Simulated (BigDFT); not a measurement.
System: Al.

```
CELL_PARAMETERS angstrom
2.81246 0.00000 0.00000
0.00000 4.87132 0.00000
0.00000 0.00000 4.86685
ATOMIC_POSITIONS crystal
Al 0.00000 0.33333 0.25000
Al 0.50000 0.83333 0.25000
Al 0.50000 0.16667 0.75000
Al 0.00000 0.66667 0.75000
```

Space group P6₃/mmc; a structure from a database of computed crystals, not necessarily the ambient phase.

Computed with Kohn-Sham DFT of a periodic cell, PBE, GTH-PBE in BigDFT.

Q: What will maps of the valence pseudo-density show?

A: Al–Al (2.93 Å): ρ at the midpoint is about 0.18 e/Å³.

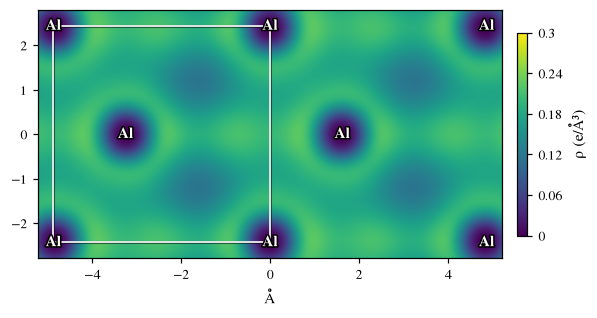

Computed valence pseudo-density on the (100) plane of the calculation cell. 

In a pseudopotential calculation such maps are meaningful between the atoms, not at the nuclei.

Timing: the PBE single point behind this took 97 s of wall time on one thread of Intel Xeon 6975P-C (Granite Rapids). Command: `OMP_NUM_THREADS=1 bigdft`. The host was shared with other jobs.
